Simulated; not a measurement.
**Run report: Y2C, geometry relaxation (part 1 of 2)**

System: Y2C (3 atoms in the cell).
Method: DFT LDA, scalar-relativistic, plane waves, PAW, no spin polarisation.

The structure derives from an entry of the Crystallography Open Database. It belongs to a series of runs on one base structure; here: relaxed at 3 GPa. Figures and captions count atoms from 1; the log counts them from 0 in places.

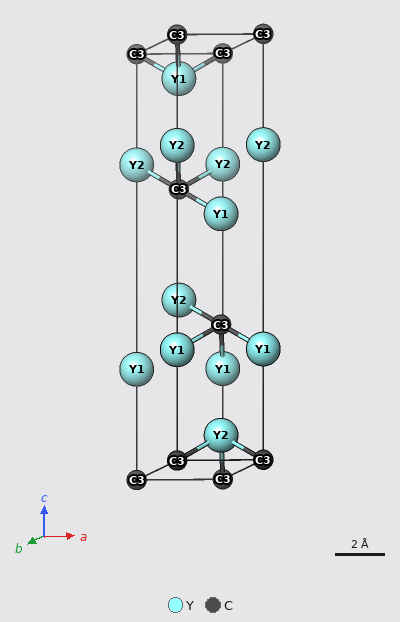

The starting structure (ball-and-stick view of the cell 3 times as large as that of the calculation, set on its symmetry axes, seen at an oblique angle; atoms are numbered from 1 in the order of the input). An atom can appear more than once, as a periodic image. Near neighbours in the periodic cell (some may lie outside the picture): Y has 3 C at 2.43 Å; C has 6 Y at 2.43 Å.

The input
```yaml
crystal:
  lattice:
    - [1.7657442001, 1.0194528892, 6.0197888083]
    - [-1.7657442001, 1.0194528892, 6.0197888083]
    - [0.0, -2.0389057785, 6.0197888083]
  atoms:
    - { symbol: "Y", position: [0.2600207945, 0.2600207945, 0.2600207945] }
    - { symbol: "Y", position: [0.7399792055, 0.7399792055, 0.7399792055] }
    - { symbol: C, position: [0.0, 0.0, 0.0] }
basis:
  ecutwfc: 420
kpoints:
  mp_grid: { grid: [12, 12, 12] }
hamiltonian:
  xc: lda
scf:
  occupations: { method: fermi_dirac, width: 0.15 }
output:
  forces: true
  stress: true
  eigenvalues: true
  write_density: true
  write_potential: true
  elf: true
  volumetric_format: npy
relax:
  adjacent_minimum: "off"
  f_tol: 0.001
  max_steps: 60
  cell: { stress_tol: 0.02, p_target: 3.0 }
```

Launch command:
```bash
dft run input.yaml --threads 1 --pin off --max-ram 3072MiB --backend cpu --events-out ev --progress --plain --runs-dir out
```

Output
```
basis.fft_grid_basis auto: the FFT boxes are laid along the combinations [[1, -1, 0], [0, 1, 0], [0, -1, 1]] of the cell's own vectors, 3.531, 6.356 and 3.531 Å long. The dense box has 24×45×24 points. Along the cell's own vectors, as sized, it would have 45×45×45, 3.52 times as many. Of the 12 symmetry operations that the crystal satisfies within crystal.symmetry.tolerance (time reversal apart; of a slab, those that keep its plane) the dense box along the cell's own vectors carries 12, and the one as laid loses 8 of those. basis.fft_grid_basis: typed keeps the cell's own vectors: state it where this run's energies or levels are differenced outside the engine with another run's, or held beside a run that keeps those vectors. Those combinations have planes normal to reciprocal vector 3, as the cell's own vectors have. Each planar average written beside output.write_density, output.write_potential has a row for each plane of the box: 24. The volumetric files lie along those combinations, not along the cell's own vectors: a cube or XSF file states them, and fields.json those of NumPy files.
Engine: dft, aarch64-unknown-linux-gnu
Pseudopotentials: kind: paw
Pseudopotential: Y, paw, valence charge 11, recommended cutoff 420 eV (normal), Y.paw
Pseudopotential: C, paw, valence charge 4, recommended cutoff 420 eV (normal), C.paw
Functional definition: SPW92
  exchange = slater_x
  correlation = pw_c
Crystal: 3 atoms, lattice volume = 65.017 Å³
Basis set: ecut = 420 eV, 1251 PW (Γ), FFT grids on a1−a2, a2, −a2+a3
Bands: 17, of which v1, the nominal top of the filled ones, is band 13 counted from 1 (12 counted from 0)
Symmetry: 12 space group operations
Space group: R-3m (ITA 166), of the structure as read, at distance tolerance 4.0e-5 Å
k-points: 189 of 1728
Non-local potential: Y, projectors of the file, l = 0: 3, l = 1: 2, l = 2: 2, l = 3: 1
Non-local potential: C, projectors of the file, l = 0: 2, l = 1: 2, l = 2: 1
PAW form: soft (Blöchl's): semilocal exchange-correlation on the pseudo side does not see the compensation charge
PAW frozen core: Y, regenerated for the run's functional, and the local potential with it (the file was generated under x = pbe(κ = 0.804, μ = 0.2195149727645171), c = pbe(β = 0.06672455060314922))
PAW frozen core: C, regenerated for the run's functional, and the local potential with it (the file was generated under x = pbe(κ = 0.804, μ = 0.2195149727645171), c = pbe(β = 0.06672455060314922))
PAW one-centre angular grid: Y, 590 points (default); XC on 64 Gauss nodes
PAW one-centre angular grid: C, 110 points (default); XC on 64 Gauss nodes
Initial density: superposition of atomic densities (neutral atoms: chi_scale 0, normalization atom), corrected by the library's trained network
Initial wavefunctions: pseudopotential atomic-orbital guess
Functional: x = slater, c = lda
SCF iter   1: F=—  HF=-7735.192237 eV  |F-HF|=—  |Δ(HF+E_count)|=         —  Δρ=7.48e-3  dr2=4.27e-2  ethr=1.77e-3  ⟨swp⟩=4.8  Hψ=14271  notcnv=0
preconditioner: auto → Kerker (q_TF=auto, 2.342 Å⁻¹)  [metal: Δε(μ)=0.009 eV  Ē_g=5.028 eV  σ=0.150 eV  W_gap=0.02  n_scr=16 (ndim 8)  ℏωp=14.6 eV  f_vac=0.000  D(μ)=2.61/eV (n_scr^D=28)]
SCF iter   2: F=—  HF=-7735.182112 eV  |F-HF|=—  |Δ(HF+E_count)|=   1.01e-2  Δρ=3.11e-3  dr2=5.41e-3  ethr=1.64e-4  ⟨swp⟩=1.6  Hψ=4966  notcnv=0
SCF iter   3: F=—  HF=-7735.181430 eV  |F-HF|=—  |Δ(HF+E_count)|=   6.82e-4  Δρ=1.35e-3  dr2=1.66e-3  ethr=2.08e-5  ⟨swp⟩=1.0  Hψ=3213  notcnv=0
SCF iter   4: F=—  HF=-7735.181157 eV  |F-HF|=—  |Δ(HF+E_count)|=   2.73e-4  Δρ=2.19e-4  dr2=9.75e-5  ethr=6.39e-6  ⟨swp⟩=2.3  Hψ=4235  notcnv=0
SCF iter   5: F=—  HF=-7735.181141 eV  |F-HF|=—  |Δ(HF+E_count)|=   1.64e-5  Δρ=3.94e-5  dr2=1.87e-6  ethr=3.75e-7  ⟨swp⟩=2.2  Hψ=3896  notcnv=0
SCF iter   6: F=—  HF=-7735.181141 eV  |F-HF|=—  |Δ(HF+E_count)|=   3.57e-7  Δρ=1.29e-5  dr2=1.83e-7  ethr=7.17e-9  ⟨swp⟩=2.1  Hψ=4359  notcnv=0
SCF iter   7: F=-7735.181141 eV  HF=-7735.181141 eV  |F-HF|=3.93e-10  |Δ(HF+E_count)|=   2.93e-8  Δρ=1.63e-6  dr2=1.80e-9  ethr=3.85e-10  ⟨swp⟩=8.1  Hψ=20313  notcnv=0
SCF 1 converged in 7 iterations: F = -7735.181141 eV  dr2 = 1.80e-9
  greatest PAW one-centre occupation: 0.993 electrons in one spin orbital (limit 2), on the Y atom at site 1 (counted from 0), in its partial waves of l = 0
relax step   1: F+E_penalty+E_count = -7735.18114064 eV  Δ(F+E_penalty+E_count) = +0.000e0 eV  max|allowed force component| = 3.358e-4 eV/Å  Δτ_max = 0.0000 Å  P = +0.002 GPa  Ω = 65.017 Å³  (7 SCF iters, dr2 threshold 1.00e-7 eV, accepted)
Crystal: 3 atoms, lattice volume = 57.756 Å³
Basis set: ecut = 420 eV, 1117 PW (Γ), FFT grids on a1−a2, a2, −a2+a3
Initial density: handed on by an earlier stage of this run
Initial wavefunctions: those handed on with the density
iter 1 solved again at ethr=3.54e-4 eV; its pass at ethr=3.10e-3 eV (dr2=9.19e-2 eV) is discarded
SCF iter   1: F=—  HF=-7734.954144 eV  |F-HF|=—  |Δ(HF+E_count)|=         —  Δρ=9.56e-3  dr2=9.31e-2  ethr=3.54e-4  ⟨swp⟩=1.0  Hψ=21545  notcnv=0
preconditioner: auto → Kerker (q_TF=auto, 2.388 Å⁻¹)  [metal: Δε(μ)=0.002 eV  Ē_g=15.136 eV  σ=0.150 eV  W_gap=0.00  n_scr=16 (ndim 8)  ℏωp=22.9 eV  f_vac=0.000  D(μ)=2.60/eV (n_scr^D=28)]
SCF iter   2: F=—  HF=-7734.939468 eV  |F-HF|=—  |Δ(HF+E_count)|=   1.47e-2  Δρ=5.11e-3  dr2=2.82e-2  ethr=3.54e-4  ⟨swp⟩=1.0  Hψ=3213  notcnv=0
SCF iter   3: F=—  HF=-7734.933120 eV  |F-HF|=—  |Δ(HF+E_count)|=   6.35e-3  Δρ=1.23e-3  dr2=2.47e-3  ethr=1.08e-4  ⟨swp⟩=2.7  Hψ=5368  notcnv=0
SCF iter   4: F=—  HF=-7734.932745 eV  |F-HF|=—  |Δ(HF+E_count)|=   3.75e-4  Δρ=4.56e-4  dr2=1.56e-4  ethr=9.49e-6  ⟨swp⟩=2.0  Hψ=4011  notcnv=0
SCF iter   5: F=—  HF=-7734.932697 eV  |F-HF|=—  |Δ(HF+E_count)|=   4.82e-5  Δρ=7.91e-5  dr2=4.15e-6  ethr=6.01e-7  ⟨swp⟩=2.7  Hψ=5714  notcnv=0
SCF iter   6: F=-7734.932696 eV  HF=-7734.932696 eV  |F-HF|=2.92e-8  |Δ(HF+E_count)|=   5.07e-7  Δρ=1.46e-5  dr2=1.08e-7  ethr=1.15e-9  ⟨swp⟩=6.9  Hψ=24149  notcnv=0
SCF 2 converged in 6 iterations: F = -7734.932696 eV  dr2 = 1.08e-7
relax step   2: F+E_penalty+E_count = -7734.93269625 eV  Δ(F+E_penalty+E_count) = +2.484e-1 eV  max|allowed force component| = 1.073e0 eV/Å  Δτ_max = 0.1237 Å  P = +6.782 GPa  Ω = 57.756 Å³  energy of the carried Pulay correction = +4.587e-3 eV  (6 SCF iters, dr2 threshold 3.00e-7 eV, rejected (line search))
Crystal: 3 atoms, lattice volume = 62.343 Å³
Basis set: ecut = 420 eV, 1225 PW (Γ), FFT grids on a1−a2, a2, −a2+a3
iter 1 solved again at ethr=6.09e-4 eV; its pass at ethr=3.10e-3 eV (dr2=1.58e-1 eV) is discarded
SCF iter   1: F=—  HF=-7735.189899 eV  |F-HF|=—  |Δ(HF+E_count)|=         —  Δρ=9.61e-3  dr2=1.60e-1  ethr=6.09e-4  ⟨swp⟩=1.0  Hψ=22512  notcnv=0
preconditioner: auto → Kerker (q_TF=auto, 2.358 Å⁻¹)  [metal: Δε(μ)=0.002 eV  Ē_g=5.260 eV  σ=0.150 eV  W_gap=0.00  n_scr=16 (ndim 8)  ℏωp=14.9 eV  f_vac=0.000  D(μ)=2.55/eV (n_scr^D=22)]
SCF iter   2: F=—  HF=-7735.168011 eV  |F-HF|=—  |Δ(HF+E_count)|=   2.19e-2  Δρ=4.86e-3  dr2=4.60e-2  ethr=6.09e-4  ⟨swp⟩=1.0  Hψ=3220  notcnv=0
SCF iter   3: F=—  HF=-7735.158673 eV  |F-HF|=—  |Δ(HF+E_count)|=   9.34e-3  Δρ=1.57e-3  dr2=6.73e-3  ethr=1.77e-4  ⟨swp⟩=2.5  Hψ=4849  notcnv=0
SCF iter   4: F=—  HF=-7735.157485 eV  |F-HF|=—  |Δ(HF+E_count)|=   1.19e-3  Δρ=4.99e-4  dr2=1.85e-4  ethr=2.59e-5  ⟨swp⟩=2.0  Hψ=4018  notcnv=0
SCF iter   5: F=—  HF=-7735.157429 eV  |F-HF|=—  |Δ(HF+E_count)|=   5.55e-5  Δρ=7.30e-5  dr2=2.99e-6  ethr=7.13e-7  ⟨swp⟩=2.6  Hψ=5792  notcnv=0
SCF iter   6: F=—  HF=-7735.157430 eV  |F-HF|=—  |Δ(HF+E_count)|=   9.22e-8  Δρ=1.13e-5  dr2=8.06e-8  ethr=1.15e-8  ⟨swp⟩=2.5  Hψ=5659  notcnv=0
SCF iter   7: F=—  HF=-7735.157430 eV  |F-HF|=—  |Δ(HF+E_count)|=   4.60e-7  Δρ=2.88e-6  dr2=5.18e-9  ethr=3.10e-10  ⟨swp⟩=2.8  Hψ=5713  notcnv=0
SCF iter   8: F=—  HF=-7735.157430 eV  |F-HF|=—  |Δ(HF+E_count)|=  5.70e-10  Δρ=4.47e-7  dr2=1.51e-10  ethr=1.99e-11  ⟨swp⟩=2.3  Hψ=4467  notcnv=0
SCF iter   9: F=—  HF=-7735.157430 eV  |F-HF|=—  |Δ(HF+E_count)|=  1.00e-11  Δρ=9.89e-8  dr2=6.82e-12  ethr=1.00e-12  ⟨swp⟩=1.0  Hψ=3213  notcnv=0
SCF iter  10: F=-7735.157430 eV  HF=-7735.157430 eV  |F-HF|=5.46e-12  |Δ(HF+E_count)|=  7.28e-12  Δρ=1.80e-8  dr2=2.31e-13  ethr=1.00e-12  ⟨swp⟩=5.0  Hψ=11922  notcnv=0
SCF 3 converged in 10 iterations: F = -7735.157430 eV  dr2 = 2.31e-13
relax step   3: F+E_penalty+E_count = -7735.15743004 eV  Δ(F+E_penalty+E_count) = +2.371e-2 eV  max|allowed force component| = 1.231e-1 eV/Å  Δτ_max = 0.0153 Å  P = +3.349 GPa  Ω = 62.343 Å³  energy of the carried Pulay correction = +1.629e-3 eV  (10 SCF iters, accepted)
Crystal: 3 atoms, lattice volume = 62.279 Å³
Basis set: ecut = 420 eV, 1231 PW (Γ), FFT grids on a1−a2, a2, −a2+a3
iter 1 solved again at ethr=9.30e-6 eV; its pass at ethr=3.10e-3 eV (dr2=2.42e-3 eV) is discarded
SCF iter   1: F=—  HF=-7735.158768 eV  |F-HF|=—  |Δ(HF+E_count)|=         —  Δρ=1.27e-3  dr2=2.58e-3  ethr=9.30e-6  ⟨swp⟩=2.0  Hψ=20409  notcnv=0
preconditioner: auto → Kerker (q_TF=auto, 2.359 Å⁻¹)  [metal: Δε(μ)=0.010 eV  Ē_g=5.120 eV  σ=0.150 eV  W_gap=0.02  n_scr=16 (ndim 8)  ℏωp=14.9 eV  f_vac=0.000  D(μ)=2.53/eV (n_scr^D=22)]
SCF iter   2: F=—  HF=-7735.158395 eV  |F-HF|=—  |Δ(HF+E_count)|=   3.73e-4  Δρ=4.84e-4  dr2=4.71e-4  ethr=9.30e-6  ⟨swp⟩=2.0  Hψ=4036  notcnv=0
SCF iter   3: F=—  HF=-7735.158310 eV  |F-HF|=—  |Δ(HF+E_count)|=   8.49e-5  Δρ=1.97e-4  dr2=1.15e-4  ethr=1.81e-6  ⟨swp⟩=1.1  Hψ=3224  notcnv=0
SCF iter   4: F=—  HF=-7735.158282 eV  |F-HF|=—  |Δ(HF+E_count)|=   2.87e-5  Δρ=4.77e-5  dr2=2.46e-6  ethr=4.42e-7  ⟨swp⟩=2.0  Hψ=3688  notcnv=0
SCF iter   5: F=-7735.158281 eV  HF=-7735.158281 eV  |F-HF|=3.05e-8  |Δ(HF+E_count)|=   1.15e-6  Δρ=1.02e-5  dr2=5.98e-8  ethr=1.15e-9  ⟨swp⟩=9.3  Hψ=23966  notcnv=0
SCF 4 converged in 5 iterations: F = -7735.158281 eV  dr2 = 5.98e-8
relax step   4: F+E_penalty+E_count = -7735.15828057 eV  Δ(F+E_penalty+E_count) = -8.505e-4 eV  max|allowed force component| = 2.064e-2 eV/Å  Δτ_max = 0.0093 Å  P = +3.052 GPa  Ω = 62.279 Å³  energy of the carried Pulay correction = +1.668e-3 eV  (5 SCF iters, dr2 threshold 3.00e-7 eV, accepted)
Crystal: 3 atoms, lattice volume = 62.226 Å³
iter 1 solved again at ethr=1.68e-7 eV; its pass at ethr=3.10e-3 eV (dr2=4.36e-5 eV) is discarded
SCF iter   1: F=—  HF=-7735.157419 eV  |F-HF|=—  |Δ(HF+E_count)|=         —  Δρ=2.29e-4  dr2=5.24e-5  ethr=1.68e-7  ⟨swp⟩=2.6  Hψ=20899  notcnv=0
preconditioner: auto → Kerker (q_TF=auto, 2.359 Å⁻¹)  [metal: Δε(μ)=0.002 eV  Ē_g=5.132 eV  σ=0.150 eV  W_gap=0.00  n_scr=16 (ndim 8)  ℏωp=14.9 eV  f_vac=0.000  D(μ)=2.54/eV (n_scr^D=22)]
SCF iter   2: F=—  HF=-7735.157411 eV  |F-HF|=—  |Δ(HF+E_count)|=   7.97e-6  Δρ=1.10e-4  dr2=1.20e-5  ethr=1.68e-7  ⟨swp⟩=2.0  Hψ=3740  notcnv=0
SCF iter   3: F=—  HF=-7735.157408 eV  |F-HF|=—  |Δ(HF+E_count)|=   2.80e-6  Δρ=3.69e-5  dr2=2.60e-6  ethr=4.61e-8  ⟨swp⟩=1.7  Hψ=3623  notcnv=0
SCF iter   4: F=—  HF=-7735.157408 eV  |F-HF|=—  |Δ(HF+E_count)|=   4.55e-7  Δρ=1.03e-5  dr2=1.16e-7  ethr=9.99e-9  ⟨swp⟩=2.0  Hψ=4028  notcnv=0
SCF iter   5: F=-7735.157408 eV  HF=-7735.157408 eV  |F-HF|=3.93e-9  |Δ(HF+E_count)|=   3.37e-8  Δρ=2.77e-6  dr2=5.95e-9  ethr=1.29e-10  ⟨swp⟩=7.2  Hψ=18058  notcnv=0
SCF 5 converged in 5 iterations: F = -7735.157408 eV  dr2 = 5.95e-9
relax step   5: F+E_penalty+E_count = -7735.15740756 eV  Δ(F+E_penalty+E_count) = +8.730e-4 eV  max|allowed force component| = 1.254e-2 eV/Å  Δτ_max = 0.0022 Å  P = +3.055 GPa  Ω = 62.226 Å³  energy of the carried Pulay correction = +1.700e-3 eV  (5 SCF iters, dr2 threshold 3.35e-8 eV, accepted)
Crystal: 3 atoms, lattice volume = 62.249 Å³
iter 1 solved again at ethr=9.81e-8 eV; its pass at ethr=3.10e-3 eV (dr2=2.55e-5 eV) is discarded
SCF iter   1: F=—  HF=-7735.157845 eV  |F-HF|=—  |Δ(HF+E_count)|=         —  Δρ=1.14e-4  dr2=2.39e-5  ethr=9.81e-8  ⟨swp⟩=2.4  Hψ=20163  notcnv=0
preconditioner: auto → Kerker (q_TF=auto, 2.359 Å⁻¹)  [metal: Δε(μ)=0.003 eV  Ē_g=5.131 eV  σ=0.150 eV  W_gap=0.01  n_scr=16 (ndim 8)  ℏωp=14.9 eV  f_vac=0.000  D(μ)=2.54/eV (n_scr^D=22)]
SCF iter   2: F=—  HF=-7735.157841 eV  |F-HF|=—  |Δ(HF+E_count)|=   3.49e-6  Δρ=3.20e-5  dr2=3.38e-6  ethr=9.20e-8  ⟨swp⟩=2.0  Hψ=4049  notcnv=0
SCF iter   3: F=—  HF=-7735.157841 eV  |F-HF|=—  |Δ(HF+E_count)|=   5.47e-7  Δρ=1.72e-5  dr2=1.04e-6  ethr=1.30e-8  ⟨swp⟩=1.0  Hψ=3214  notcnv=0
SCF iter   4: F=-7735.157840 eV  HF=-7735.157840 eV  |F-HF|=8.65e-9  |Δ(HF+E_count)|=   2.70e-7  Δρ=3.00e-6  dr2=1.22e-8  ethr=1.31e-10  ⟨swp⟩=6.1  Hψ=19805  notcnv=0
SCF 6 converged in 4 iterations: F = -7735.157840 eV  dr2 = 1.22e-8
relax step   6: F+E_penalty+E_count = -7735.15784048 eV  Δ(F+E_penalty+E_count) = -4.329e-4 eV  max|allowed force component| = 1.104e-4 eV/Å  Δτ_max = 0.0003 Å  P = +3.000 GPa  Ω = 62.249 Å³  energy of the carried Pulay correction = +1.686e-3 eV  (4 SCF iters, dr2 threshold 3.40e-8 eV, accepted)
Initial wavefunctions: pseudopotential atomic-orbital guess (no wavefunctions were taken with the density)
iter 1 solved again at ethr=4.02e-7 eV; its pass at ethr=3.10e-3 eV (dr2=1.04e-4 eV) is discarded
SCF iter   1: F=—  HF=-7735.156436 eV  |F-HF|=—  |Δ(HF+E_count)|=         —  Δρ=9.82e-5  dr2=1.35e-6  ethr=4.02e-7  ⟨swp⟩=3.0  Hψ=22255  notcnv=0
preconditioner: auto → Kerker (q_TF=auto, 2.359 Å⁻¹)  [metal: Δε(μ)=0.002 eV  Ē_g=5.133 eV  σ=0.150 eV  W_gap=0.00  n_scr=16 (ndim 8)  ℏωp=14.9 eV  f_vac=0.000  D(μ)=2.54/eV (n_scr^D=22)]
SCF iter   2: F=—  HF=-7735.156437 eV  |F-HF|=—  |Δ(HF+E_count)|=   1.09e-6  Δρ=4.92e-5  dr2=1.93e-7  ethr=5.20e-9  ⟨swp⟩=2.0  Hψ=4061  notcnv=0
SCF iter   3: F=—  HF=-7735.156437 eV  |F-HF|=—  |Δ(HF+E_count)|=   1.66e-7  Δρ=1.56e-5  dr2=2.05e-8  ethr=7.43e-10  ⟨swp⟩=1.0  Hψ=3213  notcnv=0
SCF iter   4: F=—  HF=-7735.156437 eV  |F-HF|=—  |Δ(HF+E_count)|=   1.68e-8  Δρ=4.05e-7  dr2=2.15e-10  ethr=7.88e-11  ⟨swp⟩=1.1  Hψ=3242  notcnv=0
SCF iter   5: F=—  HF=-7735.156437 eV  |F-HF|=—  |Δ(HF+E_count)|=  1.73e-11  Δρ=1.05e-7  dr2=2.31e-11  ethr=1.00e-12  ⟨swp⟩=2.5  Hψ=4390  notcnv=0
SCF iter   6: F=-7735.156437 eV  HF=-7735.156437 eV  |F-HF|=2.73e-12  |Δ(HF+E_count)|=  3.64e-12  Δρ=2.14e-8  dr2=2.21e-13  ethr=1.00e-12  ⟨swp⟩=5.0  Hψ=12347  notcnv=0
SCF 7 converged in 6 iterations: F = -7735.156437 eV  dr2 = 2.21e-13
relax step   7: F+E_penalty+E_count = -7735.15643685 eV  Δ(F+E_penalty+E_count) = +1.404e-3 eV  max|allowed force component| = 1.472e-4 eV/Å  Δτ_max = 0.0000 Å  P = +2.968 GPa  Ω = 62.249 Å³  stress off target by 3.58e-2 GPa  SCF on the basis re-selected at this cell (its energy is not comparable with the rows above)  (6 SCF iters)
basis re-selected at this cell: Δ(F+E_penalty+E_count) = +1.404e-3 eV, ΔP = -0.032 GPa vs the last step (what re-selecting the basis moved, of the pressure what is left beyond the Pulay correction that the steps carried, after the strain that the cell walked since its last selection, with what the two solves' SCF thresholds leave and, on support functions, any second-order correction that the steps lacked; it is no measure of the basis error at this ecutwfc). This SCF's stress stands 3.58e-2 GPa from its target on what of the cell is left free (relax.cell.stress_tol is 2.00e-2 GPa) and its largest allowed force component is 1.47e-4 eV/Å (relax.f_tol is 1.00e-3 eV/Å): not within both, so this SCF does not close the relaxation
Crystal: 3 atoms, lattice volume = 62.224 Å³
iter 1 solved again at ethr=3.32e-9 eV; its pass at ethr=3.10e-3 eV (dr2=8.62e-7 eV) is discarded
```

The LDA cell relaxation behind this (3 atoms in its input) took 1.9 min on one thread of Arm Neoverse V1, with a peak memory of 0.46 GiB. The host was shared with other jobs. The program was a development build.
